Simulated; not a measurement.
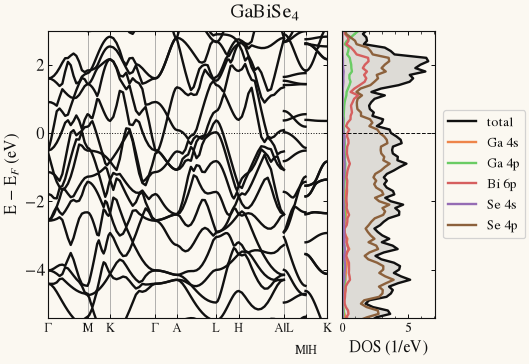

Band structure and density of states. Energies are counted from the Fermi level. The partial curves are projected on Löwdin-orthogonalised atomic shells.

Input of the run:

```
crystal:
  lattice:
    - [4.8033294052, 0.0, 0.0]
    - [-2.4016647026, 4.1598052876, 0.0]
    - [0.0, 0.0, 7.5150603296]
  atoms:
    - { symbol: Ga, position: [0.0, 0.0, 0.5] }
    - { symbol: Bi, position: [0.0, 0.0, 0.0] }
    - { symbol: Se, position: [0.3333333333, 0.6666666667, 0.7621015133] }
    - { symbol: Se, position: [0.3333333333, 0.6666666667, 0.2378984867] }
    - { symbol: Se, position: [0.6666666667, 0.3333333333, 0.7621015133] }
    - { symbol: Se, position: [0.6666666667, 0.3333333333, 0.2378984867] }
basis:
  ecutwfc: 420
kpoints:
  mp_grid: { grid: [12, 12, 6] }
  band_path:
    path:
      - [[0.0, 0.0, 0.0], [0.5, 0.0, 0.0], [0.33333333, 0.33333333, 0.0], [0.0, 0.0, 0.0], [0.0, 0.0, 0.5], [0.5, 0.0, 0.5], [0.33333333, 0.33333333, 0.5], [0.0, 0.0, 0.5]]
      - [[0.5, 0.0, 0.5], [0.5, 0.0, 0.0]]
      - [[0.33333333, 0.33333333, 0.5], [0.33333333, 0.33333333, 0.0]]
    npoints: 14
hamiltonian:
  xc: pbe
scf:
  occupations: { method: gaussian, width: 0.1 }
  n_extra_bands: 15
output:
  forces: true
  stress: true
  eigenvalues: true
  populations: true
  dos: { projected: true, de: 0.02, nscf_kmesh: { grid: [15, 15, 8] } }
  bader: true
  write_density: true
  write_potential: true
  elf: true
  volumetric_format: npy
```

Command:
```bash
dft run input.yaml --threads 1 --pin off --max-ram 2560MiB --backend cpu --events-out ev --progress --plain --runs-dir out
```

### Is there a gap at the Fermi level?

A metal: bands cross the Fermi level along this path.

### Which states dominate at the Fermi level?

By projected weight, the states within 0.3 eV of the Fermi level are Se 4p (80 %).

### What is the density of states at the Fermi level?

The density of states at the Fermi level is about 3.7 per eV and cell (mean within 0.25 eV), or 0.62 per atom.

The structure is an invented one, so it need not be a known or stable phase. Spin-orbit coupling is left out, which matters for Bi.

Timing: the PBE single point behind this (6 atoms in its input) took 4 min of wall time on one thread of AMD EPYC (Zen 3), with a peak memory of 1 GiB. The host was shared, so the time is rough. The program was a development build.
